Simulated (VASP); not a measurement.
## Nb2AlC: cell size against the level of theory

Aim: relax Nb2AlC at several levels and hold each cell against experiment. The levels: LDA, PBEsol, r2SCAN, r2SCAN + rVV10, vdW-DF-cx, optB86b-vdW and r2SCAN + D4. The start is a computed cell from the Materials Project.

Method: LDA; plane waves and PAW (Al, Nb_sv, C), in the first sound run; inputs show where later runs differ, in VASP 6.6.1.

The experiments to compare with:

For Nb2AlC, hexagonal MAX phase (MAX powder, 200 mesh, before etching), “Nickel-adsorbed two-dimensional Nb2C MXene for enhanced energy storage applications” (2022, pmc:8981252) gives, by powder XRD, Cu K-alpha: lattice constant c (c of the parent MAX phase from the (002) peak) 13.83 Å [c derived from the single (002) peak position, not a full refinement].

## 1. The starting structure

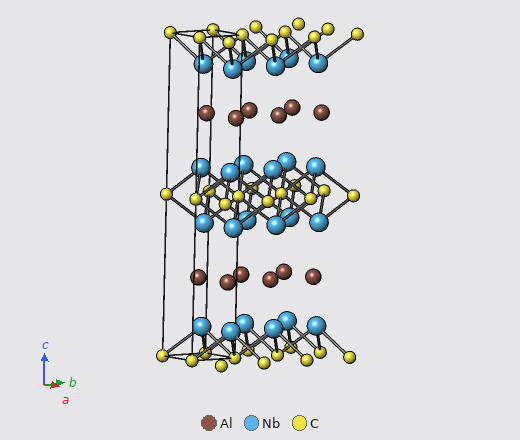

Start, viewed slightly off an axis; aluminium brown, niobium blue, carbon yellow. 2×3×1 cells are drawn. Bonds to atoms that aren't drawn are left out. Some periodic images of atoms are drawn too.

As a file:

```cif
data_structure
_symmetry_space_group_name_H-M 'P6_3/mmc'
_symmetry_Int_Tables_number 194
_cell_length_a 3.1226
_cell_length_b 3.1226
_cell_length_c 13.9381
_cell_angle_alpha 90.000
_cell_angle_beta 90.000
_cell_angle_gamma 120.000
_cell_volume 117.69
loop_
_atom_site_label
_atom_site_type_symbol
_atom_site_symmetry_multiplicity
_atom_site_Wyckoff_symbol
_atom_site_fract_x
_atom_site_fract_y
_atom_site_fract_z
_atom_site_occupancy
Al1 Al 2 d 0.33333 0.66667 0.75000 1
Nb1 Nb 4 f 0.33333 0.66667 0.08975 1
C1 C 2 a 0.00000 0.00000 0.00000 1
```

## 2. Relaxation with LDA

Properties are meant for the cell that this level of theory prefers, so cell and atoms are relaxed first (ISIF = 3) until forces and stress are small; EDIFFG sets the threshold. LDA, the lowest rung, knows the local density alone.

File INCAR:

```
SYSTEM = Nb2AlC
PREC = Accurate
ENCUT = 560
EDIFF = 1E-06
NELM = 100
ISMEAR = -1
SIGMA = 0.05
LREAL = .FALSE.
ALGO = Normal
GGA = CA
NBANDS = 41
LASPH = .TRUE.
LORBIT = 11
LWAVE = .FALSE.
LCHARG = .FALSE.
KPAR = 8
IBRION = 2
NSW = 60
ISIF = 3
EDIFFG = -0.01
```

File POSCAR:

```
Nb2AlC
1.0
    3.1225695162      0.0000000000      0.0000000000
   -1.5612847581      2.7042245261      0.0000000000
    0.0000000000      0.0000000000     13.9380655300
Al Nb C
2 4 2
Direct
    0.3333333300      0.6666666700      0.7500000000
    0.6666666700      0.3333333300      0.2500000000
    0.3333333300      0.6666666700      0.0897486000
    0.6666666700      0.3333333300      0.5897486000
    0.6666666700      0.3333333300      0.9102514000
    0.3333333300      0.6666666700      0.4102514000
    0.0000000000      0.0000000000      0.0000000000
    0.0000000000      0.0000000000      0.5000000000
```

File KPOINTS:

```
Automatic mesh
0
Gamma
10 10 2
0 0 0
```

PAW data sets: Al, Nb_sv and C (PBE family, release 64).

On the command line:

```sh
$ mpirun -np 8 vasp_std
```

The log of the run:

```text
[banner, memory and clock lines left out]
running    8 mpi-ranks, on    1 nodes
 distrk:  each k-point on    1 cores,    8 groups
 distr:  one band on    1 cores,    1 groups

 POSCAR found type information on POSCAR AlNbC
 POSCAR found :  3 types and       8 ions
|                                                                             |
|           W    W    AA    RRRRR   N    N  II  N    N   GGGG   !!!           |
|           W    W   A  A   R    R  NN   N  II  NN   N  G    G  !!!           |
|           W    W  A    A  R    R  N N  N  II  N N  N  G       !!!           |
|           W WW W  AAAAAA  RRRRR   N  N N  II  N  N N  G  GGG   !            |
|           WW  WW  A    A  R   R   N   NN  II  N   NN  G    G                |
|           W    W  A    A  R    R  N    N  II  N    N   GGGG   !!!           |
|                                                                             |
|     For optimal performance we recommend to set                             |
|       NCORE = 2 up to number-of-cores-per-socket                            |
|     NCORE specifies how many cores store one orbital (NPAR=cpu/NCORE).      |
|     This setting can greatly improve the performance of VASP for DFT.       |
|     The default, NCORE=1 might be grossly inefficient on modern             |
|     multi-core architectures or massively parallel machines. Do your        |
|     Unfortunately you need to use the default for GW and RPA                |
|     calculations (for HF NCORE is supported but not extensively tested      |
|     yet).                                                                   |
|                                                                             |

|                                                                             |
|               ----> ADVICE to this user running VASP <----                  |
|                                                                             |
|     You enforced a specific xc type in the INCAR file but a different       |
|     [... a line on the potential file left out ...]
|     I HOPE YOU KNOW WHAT YOU ARE DOING!                                     |
|                                                                             |

 LDA part: xc-table for (Slater(with rela. corr.)+CA(PZ))
 , standard interpolation
 POSCAR, INCAR and KPOINTS ok, starting setup
 FFT: planning ... GRIDC
 FFT: planning ... GRID_SOFT
 FFT: planning ... GRID
 WAVECAR not read
 entering main loop
       N       E                     dE             d eps       ncg     rms          rms(c)
DAV:   1     0.766324285189E+03    0.76632E+03   -0.36309E+04  2296   0.171E+03
DAV:   2    -0.140539801956E+02   -0.78038E+03   -0.76009E+03  2778   0.654E+02
DAV:   3    -0.829237464295E+02   -0.68870E+02   -0.67702E+02  3864   0.145E+02
DAV:   4    -0.873088527838E+02   -0.43851E+01   -0.43390E+01  3560   0.324E+01
DAV:   5    -0.876305607548E+02   -0.32171E+00   -0.32004E+00  3919   0.931E+00    0.213E+01
DAV:   6    -0.784184094772E+02    0.92122E+01   -0.59880E+01  3248   0.348E+01    0.594E+00
DAV:   7    -0.783980672162E+02    0.20342E-01   -0.54559E+00  3736   0.106E+01    0.377E+00
DAV:   8    -0.783627556626E+02    0.35312E-01   -0.61933E-01  3208   0.354E+00    0.171E+00
DAV:   9    -0.783555331290E+02    0.72225E-02   -0.10408E-01  3512   0.189E+00    0.600E-01
DAV:  10    -0.783548389912E+02    0.69414E-03   -0.23232E-02  3264   0.964E-01    0.787E-02
DAV:  11    -0.783549565790E+02   -0.11759E-03   -0.16006E-03  3255   0.296E-01    0.592E-02
DAV:  12    -0.783549903030E+02   -0.33724E-04   -0.23532E-04  4016   0.104E-01    0.177E-02
DAV:  13    -0.783549878464E+02    0.24566E-05   -0.46398E-05  2982   0.349E-02    0.768E-03
DAV:  14    -0.783549874970E+02    0.34939E-06   -0.50690E-06  2576   0.149E-02
   1 F= -.78354987E+02 E0= -.78345628E+02  d E =-.783550E+02
 curvature:   0.00 expect dE= 0.000E+00 dE for cont linesearch  0.000E+00
 trial: gam= 0.00000 g(F)=  0.134E+00 g(S)=  0.825E+00 ort = 0.000E+00 (trialstep = 0.100E+01)
 search vector abs. value=  0.959E+00
 bond charge predicted
       N       E                     dE             d eps       ncg     rms          rms(c)
DAV:   1    -0.848558380768E+02   -0.65009E+01   -0.29343E+02  2998   0.160E+02    0.263E+01
DAV:   2    -0.788449141841E+02    0.60109E+01   -0.32772E+01  3147   0.475E+01    0.822E+00
DAV:   3    -0.775863016510E+02    0.12586E+01   -0.49915E+00  3842   0.145E+01    0.390E+00
DAV:   4    -0.776373237515E+02   -0.51022E-01   -0.13836E+00  3996   0.419E+00    0.183E+00
DAV:   5    -0.776928495096E+02   -0.55526E-01   -0.20433E-01  4052   0.246E+00    0.150E+00
DAV:   6    -0.777580056930E+02   -0.65156E-01   -0.15054E-01  4226   0.192E+00    0.307E-01
DAV:   7    -0.777614886230E+02   -0.34829E-02   -0.16956E-02  4248   0.643E-01    0.566E-02
DAV:   8    -0.777617350462E+02   -0.24642E-03   -0.24992E-03  3663   0.229E-01    0.430E-02
DAV:   9    -0.777617284266E+02    0.66196E-05   -0.19848E-04  3613   0.103E-01    0.214E-02
DAV:  10    -0.777617308757E+02   -0.24491E-05   -0.22270E-05  3302   0.364E-02    0.444E-03
DAV:  11    -0.777617299840E+02    0.89169E-06   -0.34431E-06  2165   0.181E-02
   2 F= -.77761730E+02 E0= -.77755339E+02  d E =0.593258E+00
[...]
3 F= -.78518266E+02 E0= -.78510121E+02  d E =-.163279E+00
[...]
4 F= -.78518428E+02 E0= -.78510308E+02  d E =-.163440E+00
[...]
5 F= -.78518385E+02 E0= -.78510283E+02  d E =-.163397E+00
[...]
6 F= -.78518671E+02 E0= -.78510582E+02  d E =-.286686E-03
[...]
7 F= -.78518705E+02 E0= -.78510614E+02  d E =-.320761E-03
[...]
8 F= -.78518779E+02 E0= -.78510746E+02  d E =-.736723E-04
 trial-energy change:   -0.000074  1 .order   -0.000073   -0.000344    0.000197
 step:   0.5252(harm=  0.5252)  dis= 0.00126  next Energy=   -78.518814 (dE=-0.109E-03)
 bond charge predicted
       N       E                     dE             d eps       ncg     rms          rms(c)
DAV:   1    -0.785187710702E+02    0.76583E-05   -0.11483E-02  2654   0.827E-01    0.367E-02
DAV:   2    -0.785188215752E+02   -0.50505E-04   -0.87406E-04  2577   0.217E-01    0.214E-02
DAV:   3    -0.785188133319E+02    0.82434E-05   -0.62334E-05  3740   0.602E-02    0.855E-03
DAV:   4    -0.785188128432E+02    0.48870E-06   -0.57983E-06  2475   0.141E-02
   9 F= -.78518813E+02 E0= -.78510759E+02  d E =-.107516E-03
 curvature:  -0.39 expect dE=-0.281E-05 dE for cont linesearch -0.182E-08
 trial: gam= 0.01660 g(F)=  0.173E-05 g(S)=  0.551E-05 ort =-0.170E-05 (trialstep = 0.766E+00)
 search vector abs. value=  0.736E-05
 reached required accuracy - stopping structural energy minimisation
```

It took 70 s on 8 MPI ranks of Intel Xeon 6975P-C (Granite Rapids), shared host; peak memory 2.6 GiB.

The logs omit lines about the potential files and the build; timing stands in the text.

Parts of OUTCAR (step 2):

```text
ion  position               nearest neighbor table
   1  0.333  0.667  0.750-   4 2.87   5 2.87   4 2.87   5 2.87   4 2.87   5 2.87
   2  0.667  0.333  0.250-   3 2.87   6 2.87   3 2.87   6 2.87   3 2.87   6 2.87
   3  0.333  0.667  0.090-   7 2.19   7 2.19   7 2.19   2 2.87   2 2.87   2 2.87
   4  0.667  0.333  0.590-   8 2.19   8 2.19   8 2.19   1 2.87   1 2.87   1 2.87
   5  0.667  0.333  0.910-   7 2.19   7 2.19   7 2.19   1 2.87   1 2.87   1 2.87
   6  0.333  0.667  0.410-   8 2.19   8 2.19   8 2.19   2 2.87   2 2.87   2 2.87
   7  0.000  0.000  0.000-   3 2.19   5 2.19   3 2.19   5 2.19   5 2.19   3 2.19
   8  0.000  0.000  0.500-   4 2.19   6 2.19   6 2.19   4 2.19   4 2.19   6 2.19

  LATTYP: Found a hexagonal cell.
 ALAT       =     3.1225695162
 C/A-ratio  =     4.4636525969

 Subroutine GETGRP returns: Found 24 space group operations
 (whereof 12 operations were pure point group operations)

The static configuration has the point symmetry D_3d.
 The point group associated with its full space group is D_6h.

 Found     28 irreducible k-points:

   k-points           NKPTS =     28   k-points in BZ     NKDIM =     28   number of bands    NBANDS=     41

   dimension x,y,z NGX =    24 NGY =   24 NGZ =  108
   dimension x,y,z NGXF=    48 NGYF=   48 NGZF=  216

   ENCUT  =  560.0 eV  41.16 Ry    6.42 a.u.   6.03  6.03 26.89*2*pi/ulx,y,z

   NELECT =      66.0000    total number of electrons

 k-points in reciprocal lattice and weights: Automatic mesh
   0.00000000  0.00000000  0.00000000       0.005
   0.10000000 -0.00000000  0.00000000       0.030
   0.20000000 -0.00000000  0.00000000       0.030
   0.30000000 -0.00000000  0.00000000       0.030
   0.40000000 -0.00000000  0.00000000       0.030
   0.50000000 -0.00000000  0.00000000       0.015
   0.10000000  0.10000000  0.00000000       0.030
   0.20000000  0.10000000  0.00000000       0.060
   0.30000000  0.10000000  0.00000000       0.060
[...]
0.40000000  0.20000000  0.50000000       0.030
   0.30000000  0.30000000  0.50000000       0.030

 average (electrostatic) potential at core
       1 -68.7010       2 -68.7010       3 -77.7238       4 -77.7238       5 -77.7238
       6 -77.7238       7 -44.1960       8 -44.1960

 E-fermi :  10.4976

 k-point     1 :       0.0000    0.0000    0.0000
  band No.  band energies     occupation
    ...
     30       9.5767      2.00000
     31      10.1245      1.99885
     32      10.1245      1.99885
     33      10.1548      1.99790
     34      10.1548      1.99790
     35      11.5752      0.00000
     36      11.5752      0.00000
     37      11.6853      0.00000
     38      11.6853      0.00000
     39      12.6104      0.00000
    ...

 k-point     2 :       0.1000   -0.0000    0.0000
  band No.  band energies     occupation
    ...
     30       9.6572      2.00000
     31       9.6861      2.00000
     32       9.8254      2.00000
     33      10.3419      1.91494
     34      10.3808      1.82361
     35      10.9160      0.00046
     36      11.4051      0.00000
     37      11.4534      0.00000
     38      11.5305      0.00000
     39      12.6126      0.00000
    ...

 k-point     3 :       0.2000   -0.0000    0.0000
  band No.  band energies     occupation
    ...
     29       8.6304      2.00000
     30       8.9119      2.00000
     31       9.3257      2.00000
     32      10.0395      1.99979
     33      10.3748      1.84201
     34      10.8228      0.00299
     35      10.9240      0.00040
     36      11.3059      0.00000
     37      11.5714      0.00000
     38      11.6871      0.00000
    ...

  Total       -0.0153430     -0.0153430      0.0210631      0.0000000      0.0000000      0.0000000
  in kB       -0.2174409     -0.2174409      0.2985054      0.0000000      0.0000000      0.0000000
  external PRESSURE =      -0.0454588 kB  Pullay stress =       0.0000000 kB

  energy-cutoff  :      560.00
  volume of cell :      113.05
      direct lattice vectors                 reciprocal lattice vectors
     3.080905997 -0.000000000 -0.000000000     0.324579848  0.187396263 -0.000000000
    -1.540452998  2.668142860  0.000000000     0.000000000  0.374792525 -0.000000000
    -0.000000000  0.000000000 13.752865598     0.000000000 -0.000000000  0.072712119

 POSITION                                       TOTAL-FORCE (eV/Angst)
 -----------------------------------------------------------------------------------
     -0.00000      1.77876     10.31465        -0.000000      0.000000      0.000000
      1.54045      0.88938      3.43822        -0.000000      0.000000      0.000000
     -0.00000      1.77876      1.21946         0.000000     -0.000000      0.002997
      1.54045      0.88938      8.09589        -0.000000      0.000000      0.002997
      1.54045      0.88938     12.53341        -0.000000      0.000000     -0.002997
     -0.00000      1.77876      5.65697         0.000000     -0.000000     -0.002997
      0.00000     -0.00000      0.00000        -0.000000      0.000000      0.000000
      0.00000      0.00000      6.87643        -0.000000      0.000000      0.000000
 -----------------------------------------------------------------------------------
    total drift:                               -0.000022      0.000013     -0.000001

  FREE ENERGIE OF THE ION-ELECTRON SYSTEM (eV)
  ---------------------------------------------------
  free  energy   TOTEN  =       -78.5188128432 eV

  energy  without entropy=      -78.5027060517  energy(sigma->0) =      -78.51075945

 reached required accuracy - stopping structural energy minimisation

 total charge
# of ion       s       p       d       tot
------------------------------------------
    1        0.424   0.376   0.000   0.800
    2        0.424   0.376   0.000   0.800
    3        2.180   6.061   2.510  10.751
    4        2.180   6.061   2.510  10.751
    5        2.180   6.061   2.510  10.751
    6        2.180   6.061   2.510  10.751
    7        0.881   1.566   0.000   2.446
    8        0.881   1.566   0.000   2.446
--------------------------------------------------
tot         11.328  28.128  10.039  49.495

[... 3 further parts left out ...]
```

CONTCAR:

```
Nb2AlC
   1.00000000000000
     3.0809059968694932   -0.0000000000000000   -0.0000000000000000
    -1.5404529984347466    2.6681428599492008    0.0000000000000000
    -0.0000000000000000    0.0000000000000000   13.7528655977934875
  Al              Nb              C
     2     4     2
Direct
     0.3333333300000021    0.6666666699999979    0.7500000000000000
     0.6666666699999979    0.3333333300000021    0.2500000000000000
     0.3333333300000021    0.6666666699999979    0.0886694352687273
     0.6666666699999979    0.3333333300000021    0.5886694352687272
     0.6666666699999979    0.3333333300000021    0.9113305647312728
     0.3333333300000021    0.6666666699999979    0.4113305647312727
     0.0000000000000000    0.0000000000000000    0.0000000000000000
     0.0000000000000000    0.0000000000000000    0.5000000000000000
```

The PAW data sets were made with PBE, though LDA sets exist; this is a small mismatch. The run keeps the 24 symmetry operations of its start, so it cannot find a distortion of lower symmetry.

Relaxation path:

```
step  energy less that of the first step (eV)  largest force (eV/Å)  pressure (GPa)  volume (Å³)
   1                                   0.0000                0.8331           -9.19       117.69
   2                                   0.5933                2.0864           24.96       103.90
   3                                  -0.1633                0.0785           -0.22       113.06
   4                                  -0.1634                0.0550            0.04       112.93
   5                                  -0.1634                0.0369            0.25       112.84
   6                                  -0.1637                0.0306           -0.26       113.15
   7                                  -0.1637                0.0327           -0.14       113.07
   8                                  -0.1638                0.0242            0.06       113.04
   9                                  -0.1638                0.0030            0.00       113.05
```

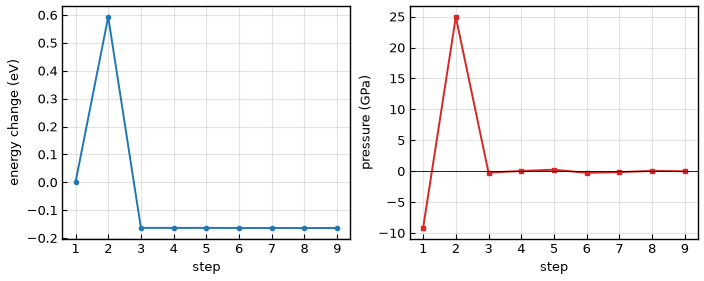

Energy and pressure along the relaxation.

```csv
"conventional cell, symmetrised",before,after,change
a (Å),3.123,3.081,-1.3 %
b (Å),3.123,3.081,-1.3 %
c (Å),13.938,13.753,-1.3 %
volume (Å³/atom),14.71,14.13,-3.9 %
```

The atoms that moved most (Å, as changes of fractional coordinates times the final cell):

```csv
atom,dx,dy,dz,length
Nb6,0.000,0.000,0.015,0.015
Nb3,0.000,0.000,-0.015,0.015
Nb4,0.000,0.000,-0.015,0.015
Nb5,0.000,0.000,0.015,0.015
```

Final coordinates:

```
Al Nb C
1.0
     3.08091    0.00000    0.00000
    -1.54045    2.66814    0.00000
     0.00000    0.00000   13.75287
Al Nb C
2 4 2
Direct
  0.33333 0.66667 0.75000
  0.66667 0.33333 0.25000
  0.33333 0.66667 0.08867
  0.66667 0.33333 0.58867
  0.66667 0.33333 0.91133
  0.33333 0.66667 0.41133
  0.00000 0.00000 0.00000
  0.00000 0.00000 0.50000
```

Numbers from this step:

```yaml
electrons: 66
bands: 41
irreducible_k_points: 28
symmetry_operations: 24
free_energy_toten: -78.5188 eV
energy_at_zero_smearing: -78.5108 eV
fermi_energy: 10.50 eV
pressure: -0.004546 GPa
metallic: yes
scf_cycles_over_all_ionic_steps: 73
```

It ends with a largest force of 0.003 eV/Å and a pressure of 0.00 GPa. The conventional cell has a = 3.081 and c = 13.753 Å.

(Continued in part 2 of 3.)

[Lines on the potential files, build, host, timing and source positions are cut from VASP's logs without a mark.]

[Logs are printed without paths, hosts, clocks, repeated set-up lines and the standing remarks that a program may print on its own settings, such as how far it seeks lower states.]

[Hosts, paths, dates, database ids (printed as entryN), source tags and the programs' standing remarks are cut or masked in the printed files.]

[A measured line is paired with the nearest computed mode of its activity, which favours agreement.]

[In band tables of VASP the shares of atoms and orbitals are scaled to a sum of 1 inside the atoms' spheres.]
